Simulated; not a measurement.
# Be: a phonon dispersion with imaginary modes

Be, cubic, space group Im3̄m (No. 229); a = 2.493 Å. Frequencies computed with PBEsol by linear response on a 6 × 6 × 6 mesh of wavevectors (a plane-wave cutoff of 420 eV and 24 × 24 × 24 k-points), at the computed lattice constants.

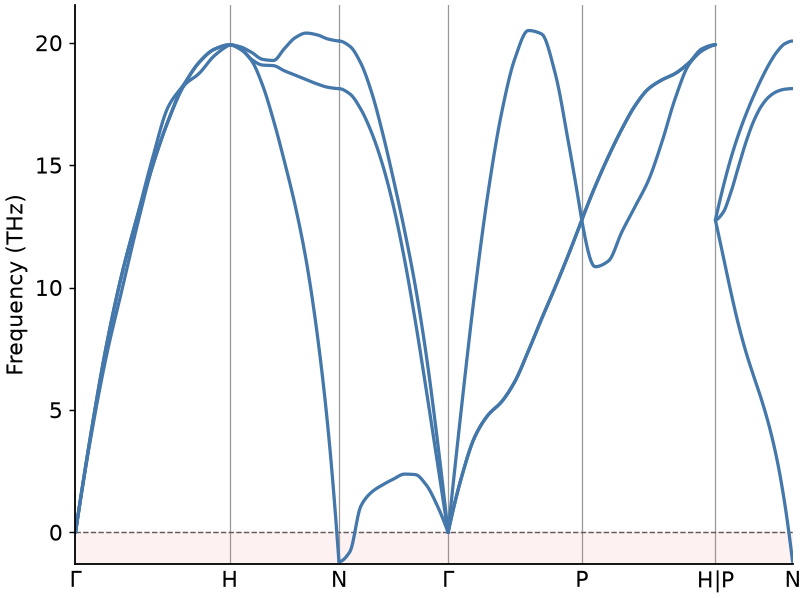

Imaginary frequencies are drawn below zero, as usual. One branch dips below zero; the softest mode has 1.20i THz, at N. A static lattice of this kind isn't a minimum of the energy with PBEsol: displacing the atoms along the softest mode lowers it. Whether the structure survives at higher temperature isn't settled by this: that takes anharmonic calculations.

This is not the usual form of Be, which has the space group P6₃/mmc.

The run (DFPT phonons, PBEsol, Be, 1 atom, k-mesh 24×24×24, cutoff 420 eV, q-mesh 6×6×6) took 2.5 min on 4 threads of Arm Neoverse V1, shared host.
